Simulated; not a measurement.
# What a change does: single-point calculation on TaO3

System: TaO3 (P4/mmm, 4 atoms in the cell).
Method of run 1: DFT r2SCAN, scalar-relativistic, plane waves, PAW, spin-polarised.

The structure derives from a Materials Project entry. Text and figures count atoms from 1; the logs count them from 0 in places.

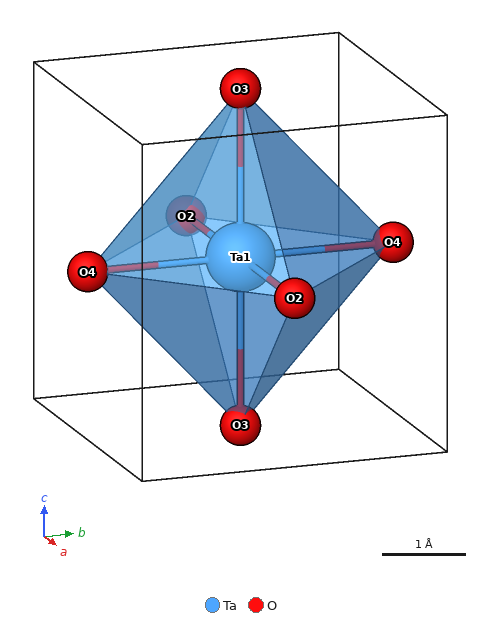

The structure (polyhedral view of the cell of the calculation, seen slightly off an axis; polyhedra are completed across the faces of the cell; atoms are numbered from 1 in the order of the input). An atom can appear more than once, as a periodic image.

## Input, run 1
```yaml
crystal:
  lattice:
    - [3.9276404781, 0.0, 0.0]
    - [0.0, 3.9276404781, 0.0]
    - [0.0, 0.0, 4.2418517163]
  atoms:
    - { symbol: Ta, position: [0.5, 0.5, 0.5] }
    - { symbol: O, position: [0.0, 0.5, 0.5], spin: 0.38 }
    - { symbol: O, position: [0.5, 0.5, 0.0], spin: 0.38 }
    - { symbol: O, position: [0.5, 0.0, 0.5], spin: 0.38 }
basis:
  ecutwfc: 500
kpoints:
  mp_grid: { grid: [12, 12, 12] }
hamiltonian:
  xc: r2scan
scf:
  occupations: { method: gaussian, width: 0.15 }
output:
  forces: true
  stress: true
  eigenvalues: true
  populations: true
magnetization:
  spin_polarized: true
```

Launched with:
```bash
dft run input.yaml --threads 2 --pin off --max-ram 5120MiB --backend cpu --events-out ev --progress --plain --runs-dir out
```

Hardware: 2 threads of AMD EPYC (Zen 3), 32 GiB of memory available, shared host.

## Output, shortened to warnings, some set-up lines, iterations and results (run 1)
```
Basis set: ecut = 500 eV, 1679 PW (Γ), exchange–correlation on 120×120×128 points (64 copies of the dense FFT grid, shifted against one another)
Symmetry: 16 space group operations
k-points: 196 of 1728
Initial density: superposition of atomic densities (chi_scale 0.1, normalization cell, long waves kept (reshape's long-wave potential 0.01 eV rms))
[...]
SCF iter   1: F=—  HF=-11646.152972 eV  |F-HF|=—  |Δ(HF+E_count)|=         —  Δρ=3.83e-2 (↑2.30e-2 ↓3.83e-2)  dr2=2.00e0  dr2_τ=4.48e-2  dr2_m=8.78e-2  M=0.971 μB ∫|m|=1.250 …
SCF iter   2: F=—  HF=-11647.597422 eV  |F-HF|=—  |Δ(HF+E_count)|=    1.44e0  Δρ=2.14e-2 (↑1.91e-2 ↓2.14e-2)  dr2=8.46e-1  dr2_τ=7.30e-3  dr2_m=1.16e-2  M=0.999 μB ∫|m|=1.378 …
SCF iter   3: F=—  HF=-11649.718324 eV  |F-HF|=—  |Δ(HF+E_count)|=    2.12e0  Δρ=1.18e-2 (↑1.18e-2 ↓1.18e-2)  dr2=2.74e-1  dr2_τ=2.25e-3  dr2_m=2.53e-4  M=1.000 μB ∫|m|=1.404 …
SCF iter   4: F=—  HF=-11650.929809 eV  |F-HF|=—  |Δ(HF+E_count)|=         —  Δρ=6.89e-3 (↑6.86e-3 ↓6.89e-3)  dr2=8.27e-2  dr2_τ=9.73e-4  dr2_m=8.67e-4  M=1.000 μB ∫|m|=1.365 …
SCF iter   5: F=—  HF=-11651.186532 eV  |F-HF|=—  |Δ(HF+E_count)|=   2.57e-1  Δρ=5.17e-3 (↑5.07e-3 ↓5.17e-3)  dr2=4.11e-2  dr2_τ=8.39e-4  dr2_m=2.24e-4  M=1.000 μB ∫|m|=1.363 …
SCF iter   6: F=—  HF=-11651.427129 eV  |F-HF|=—  |Δ(HF+E_count)|=   2.41e-1  Δρ=2.03e-3 (↑1.98e-3 ↓2.03e-3)  dr2=4.29e-3  dr2_τ=1.21e-4  dr2_m=3.47e-5  M=1.000 μB ∫|m|=1.351 …
SCF iter   7: F=—  HF=-11651.438376 eV  |F-HF|=—  |Δ(HF+E_count)|=   1.12e-2  Δρ=9.48e-4 (↑9.23e-4 ↓9.48e-4)  dr2=6.17e-4  dr2_τ=2.17e-5  dr2_m=1.99e-5  M=1.000 μB ∫|m|=1.344 …
SCF iter   8: F=—  HF=-11651.438940 eV  |F-HF|=—  |Δ(HF+E_count)|=   5.64e-4  Δρ=3.49e-4 (↑3.49e-4 ↓3.42e-4)  dr2=6.14e-5  dr2_τ=3.05e-6  dr2_m=1.52e-6  M=1.000 μB ∫|m|=1.342 …
SCF iter   9: F=—  HF=-11651.439038 eV  |F-HF|=—  |Δ(HF+E_count)|=   9.83e-5  Δρ=1.92e-4 (↑1.73e-4 ↓1.92e-4)  dr2=1.86e-5  dr2_τ=8.08e-7  dr2_m=9.03e-7  M=1.000 μB ∫|m|=1.343 …
SCF iter  10: F=—  HF=-11651.439120 eV  |F-HF|=—  |Δ(HF+E_count)|=   8.13e-5  Δρ=4.24e-5 (↑3.87e-5 ↓4.24e-5)  dr2=1.90e-6  dr2_τ=5.48e-8  dr2_m=7.02e-8  M=1.000 μB ∫|m|=1.343 …
SCF iter  11: F=—  HF=-11651.439121 eV  |F-HF|=—  |Δ(HF+E_count)|=   1.22e-6  Δρ=2.39e-5 (↑1.86e-5 ↓2.39e-5)  dr2=4.11e-7  dr2_τ=1.59e-8  dr2_m=1.94e-8  M=1.000 μB ∫|m|=1.343 …
SCF iter  12: F=—  HF=-11651.439121 eV  |F-HF|=—  |Δ(HF+E_count)|=   1.47e-7  Δρ=7.28e-6 (↑7.02e-6 ↓7.28e-6)  dr2=4.13e-8  dr2_τ=1.40e-9  dr2_m=2.01e-9  M=1.000 μB ∫|m|=1.343 …
SCF iter  13: F=-11651.439121 eV  HF=-11651.439121 eV  |F-HF|=2.62e-10  |Δ(HF+E_count)|=   3.02e-8  Δρ=3.14e-6 (↑3.04e-6 ↓3.14e-6)  dr2=1.18e-8  dr2_τ=2.53e-10  …
SCF 1 converged in 13 iterations: F = -11651.439121 eV  dr2 = 1.18e-8
this state was not tested for a lower state beside it, because the mixer in use, unlike msr1, does not test its closes by its own steps (another_mixer; see scf.mixing.algorithm and scf.lower_state_search)
SCF converged after 13 iterations
Magnetization: 0.9999 μB (16.0000 up, 15.0000 down)
Absolute magnetization: 1.3430 μB (∫|ρ↑−ρ↓|, with the PAW one-centre terms)
Spin contamination: 0.0192 ħ² per cell (⟨S²⟩ above its minimum at these occupations)
Per-site moments (μB) at R_I (Å): [(-0.06156221580964211, 0.810075848608125), (0.26534320591086813, 0.810075848608125), (0.5399130835511675, 0.8748819164868751), (0.2653432059108679, 0.810075848608125)]
Free energy (F): -11651.439121 eV
Harris-Foulkes:  -11651.439121 eV  (|F-HF|=2.62e-10)
Internal energy: -11651.413182 eV  (E = F + TS)
E sigma→0 (E₀):  -11651.426152 eV
Entropy (-TS):   -0.025939 eV (-6.485 meV/atom)
Fermi energy:    3.340548 eV
--- Per-component energies (eV) ---
  E_band       = -396.134355
  E_kinetic    = 879.777766
  E_local      = -2624.400956  (includes V_loc(G=0)·N_el)
  E_nonlocal   = 156.073878
  E_hartree    = 960.565003
  E_xc         = -418.881308
  E_vxc        = -531.607737  (∫ρ·V_xc dr)
  E_paw        = -8901.182578  (= ΣΔE_a)
  E_vpaw       = -229.048163  (= ΣTr[D̂ρ^β])
  E_aug_tail   = 0.002876  (compensation charges beyond the density's cutoff)
  E_vtau       = 31.935868  (kinetic-family band-sum trace: ∫τ·v_τ [+ j·A + Jᵃ·Aᵃ] dr)
  E_ewald      = -1702.515760
  E_core_change = -0.852103  (= ΣΔE_core)
  E_smearing   = -0.025939  (= −TS)
  E_closure    = -0.000000  (closes the sum)
  Σ components = -11651.439121   (vs F -11651.439121, Δ=0.00e0)
--- Forces (eV/Å), atoms counted from 1 ---
  atom   1  Ta     0.00000000    -0.00000000    -0.00000000
  atom   2  O      0.00000000     0.00000000     0.00000000
  atom   3  O      0.00000000    -0.00000000    -0.00000000
  atom   4  O      0.00000000    -0.00000000    -0.00000000
  max |Σ_I F_I| component: 1.23e-28 eV/Å
--- Stress (GPa, compression-positive) ---
       -4.585626       0.000000       0.000000
        0.000000      -4.585626       0.000000
        0.000000       0.000000     -23.810175
  P = ⅓ Tr σ = -10.9938 GPa (-109.938 kbar)
--- Löwdin populations: 4 sites ---
  site symbol       q [e]    m [muB]
     0     Ta     11.1000    -0.2037
     1      O      6.6014     0.3021
     2      O      6.5633     0.6125
     3      O      6.6014     0.3021
  spilling = 0.004320 (of n_electrons = 31.000000)
```

Run 2 used a changed input.

## The two runs side by side

| quantity | run 1 | run 2 |
| --- | --- | --- |
| outcome | converged | converged |
| free energy per atom (eV) | −2912.8598 | −2912.7662 |
| energy per atom, smearing taken to zero (eV) | −2912.8565 | −2912.7637 |
| gap on the mesh (eV) | 0.00 | 0.00 |
| net moment of the cell (μB) | 1.00 | 1.00 |
| absolute moment of the cell (μB) | 1.34 | 1.26 |
| pressure (GPa) | −10.99 | 24.22 |
| volume per atom (Å³) | 16.36 | 13.94 |
| largest force (eV/Å) | 0.000 | 0.000 |
| SCF iterations | 13 | 17 |
| irreducible k-points | 196 | 196 |
| plane waves at Γ | 1679 | 1421 |
| wall time (shared host) | 41 s | 44 s |

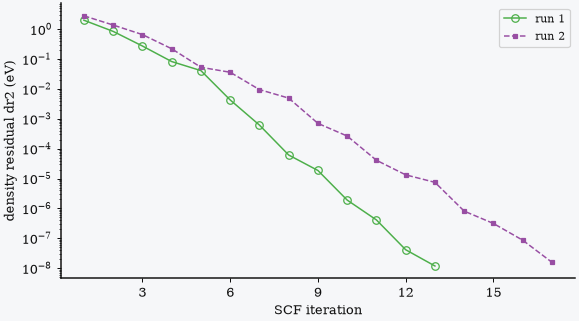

Convergence of the two runs: density residual dr2 against the SCF iteration. Run 1 takes 13 iterations in all, and run 2 takes 17.

Which change of the input explains these differences?

The change (lines with − go, lines with + come):
```diff
-    - [0.0, 0.0, 4.2418517163]
+    - [0.0, 0.0, 3.6134292399]
```

With the same functional and potentials, run 2 lies 93.6 meV per atom higher. The pressure goes from −10.99 to 24.22 GPa. The volume per atom goes from 16.36 to 13.94 Å³. The SCF takes 17 iterations against 13. The plane waves at Γ go from 1679 to 1421.

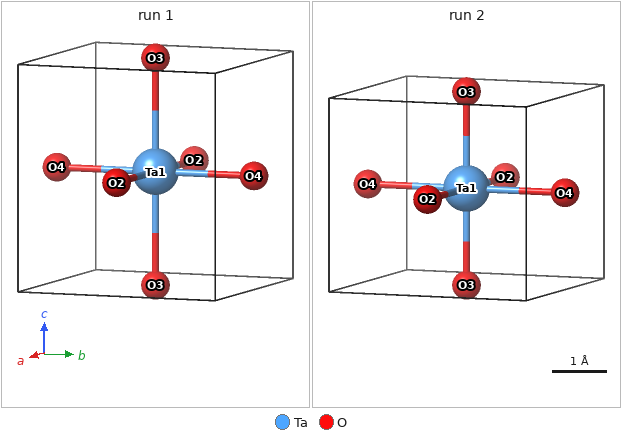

The two input geometries at one scale (ball-and-stick view of the cell of the calculation, seen slightly off an axis). The atoms keep their places relative to the cell (all moves are under 0.005 Å). The drawn cell changes as follows: a = b stay at 3.928 Å, c 4.242 → 3.613 Å (−14.8 %); the volume changes by −14.8 %. Among the contacts that change: Ta1–O3 2.121 → 1.807 Å.

## Output, shortened to warnings, some set-up lines, iterations and results (run 2)
```
Basis set: ecut = 500 eV, 1421 PW (Γ), exchange–correlation on 120×120×108 points (64 copies of the dense FFT grid, shifted against one another)
Symmetry: 16 space group operations
k-points: 196 of 1728
Initial density: superposition of atomic densities (chi_scale 0.1, normalization cell, long waves kept (reshape's long-wave potential 0.00 eV rms))
[...]
SCF iter   1: F=—  HF=-11644.042720 eV  |F-HF|=—  |Δ(HF+E_count)|=         —  Δρ=4.41e-2 (↑2.97e-2 ↓4.41e-2)  dr2=2.81e0  dr2_τ=8.81e-2  dr2_m=5.98e-2  M=0.880 μB ∫|m|=1.104 …
SCF iter   2: F=—  HF=-11646.251170 eV  |F-HF|=—  |Δ(HF+E_count)|=    2.21e0  Δρ=2.73e-2 (↑2.57e-2 ↓2.73e-2)  dr2=1.38e0  dr2_τ=8.08e-3  dr2_m=1.35e-2  M=0.970 μB ∫|m|=1.251 …
SCF iter   3: F=—  HF=-11649.278359 eV  |F-HF|=—  |Δ(HF+E_count)|=    3.03e0  Δρ=1.82e-2 (↑1.82e-2 ↓1.64e-2)  dr2=6.61e-1  dr2_τ=3.57e-3  dr2_m=2.34e-3  M=1.000 μB ∫|m|=1.312 …
SCF iter   4: F=—  HF=-11650.943121 eV  |F-HF|=—  |Δ(HF+E_count)|=    1.66e0  Δρ=9.42e-3 (↑9.42e-3 ↓9.27e-3)  dr2=2.22e-1  dr2_τ=9.49e-4  dr2_m=2.10e-4  M=1.000 μB ∫|m|=1.278 …
SCF iter   5: F=—  HF=-11651.029170 eV  |F-HF|=—  |Δ(HF+E_count)|=         —  Δρ=6.10e-3 (↑6.10e-3 ↓5.81e-3)  dr2=5.31e-2  dr2_τ=8.46e-4  dr2_m=7.86e-4  M=1.000 μB ∫|m|=1.244 …
[... 8 lines ...]
SCF iter  14: F=—  HF=-11651.064822 eV  |F-HF|=—  |Δ(HF+E_count)|=   1.51e-5  Δρ=3.67e-5 (↑2.66e-5 ↓3.67e-5)  dr2=8.11e-7  dr2_τ=3.33e-8  dr2_m=6.36e-8  M=1.000 μB ∫|m|=1.261 …
SCF iter  15: F=—  HF=-11651.064823 eV  |F-HF|=—  |Δ(HF+E_count)|=   9.97e-7  Δρ=2.07e-5 (↑1.91e-5 ↓2.07e-5)  dr2=3.13e-7  dr2_τ=1.92e-8  dr2_m=2.33e-9  M=1.000 μB ∫|m|=1.261 …
SCF iter  16: F=—  HF=-11651.064824 eV  |F-HF|=—  |Δ(HF+E_count)|=   7.09e-7  Δρ=9.11e-6 (↑9.11e-6 ↓8.46e-6)  dr2=8.62e-8  dr2_τ=3.55e-9  dr2_m=6.71e-10  M=1.000 μB …
SCF iter  17: F=-11651.064824 eV  HF=-11651.064824 eV  |F-HF|=2.66e-8  |Δ(HF+E_count)|=   2.42e-7  Δρ=3.62e-6 (↑3.22e-6 ↓3.62e-6)  dr2=1.57e-8  dr2_τ=3.11e-10  dr2_m=3.90e-10 …
SCF 1 converged in 17 iterations: F = -11651.064824 eV  dr2 = 1.57e-8
this state was not tested for a lower state beside it, because the mixer in use, unlike msr1, does not test its closes by its own steps (another_mixer; see scf.mixing.algorithm and scf.lower_state_search)
SCF converged after 17 iterations
Magnetization: 1.0000 μB (16.0000 up, 15.0000 down)
Absolute magnetization: 1.2610 μB (∫|ρ↑−ρ↓|, with the PAW one-centre terms)
Spin contamination: 0.0128 ħ² per cell (⟨S²⟩ above its minimum at these occupations)
Per-site moments (μB) at R_I (Å): [(-0.039659906629128085, 0.745269780729375), (0.4002496184375862, 0.810075848608125), (0.21209694856651323, 0.745269780729375), (0.4002496184375859, 0.810075848608125)]
Free energy (F): -11651.064824 eV
Harris-Foulkes:  -11651.064824 eV  (|F-HF|=2.66e-8)
Internal energy: -11651.044408 eV  (E = F + TS)
E sigma→0 (E₀):  -11651.054616 eV
Entropy (-TS):   -0.020416 eV (-5.104 meV/atom)
Fermi energy:    4.977301 eV
--- Per-component energies (eV) ---
  E_band       = -340.882742
  E_kinetic    = 897.295180
  E_local      = -2509.644360  (includes V_loc(G=0)·N_el)
  E_nonlocal   = 159.898571
  E_hartree    = 925.156592
  E_xc         = -423.146686
  E_vxc        = -537.221492  (∫ρ·V_xc dr)
  E_paw        = -8904.872280  (= ΣΔE_a)
  E_vpaw       = -233.399280  (= ΣTr[D̂ρ^β])
  E_aug_tail   = 0.002931  (compensation charges beyond the density's cutoff)
  E_vtau       = 31.872236  (kinetic-family band-sum trace: ∫τ·v_τ [+ j·A + Jᵃ·Aᵃ] dr)
  E_ewald      = -1794.882253
  E_core_change = -0.852103  (= ΣΔE_core)
  E_smearing   = -0.020416  (= −TS)
  E_closure    = 0.000000  (closes the sum)
  Σ components = -11651.064824   (vs F -11651.064824, Δ=0.00e0)
--- Forces (eV/Å), atoms counted from 1 ---
  atom   1  Ta     0.00000000    -0.00000000     0.00000000
  atom   2  O      0.00000000    -0.00000000     0.00000000
  atom   3  O      0.00000000    -0.00000000     0.00000000
  atom   4  O      0.00000000     0.00000000     0.00000000
  max |Σ_I F_I| component: 6.31e-29 eV/Å
--- Stress (GPa, compression-positive) ---
        5.521151       0.000000       0.000000
        0.000000       5.521151       0.000000
        0.000000       0.000000      61.610536
  P = ⅓ Tr σ = 24.2176 GPa (242.176 kbar)
--- Löwdin populations: 4 sites ---
  site symbol       q [e]    m [muB]
     0     Ta     11.1669    -0.1664
     1      O      6.5751     0.4655
     2      O      6.5535     0.2458
     3      O      6.5751     0.4655
  spilling = 0.004178 (of n_electrons = 31.000000)
```

For both runs: The electronic state found may not be the lowest one. Warnings: the state was not tested for a lower one. Spin–orbit coupling is left out, which matters for Ta.
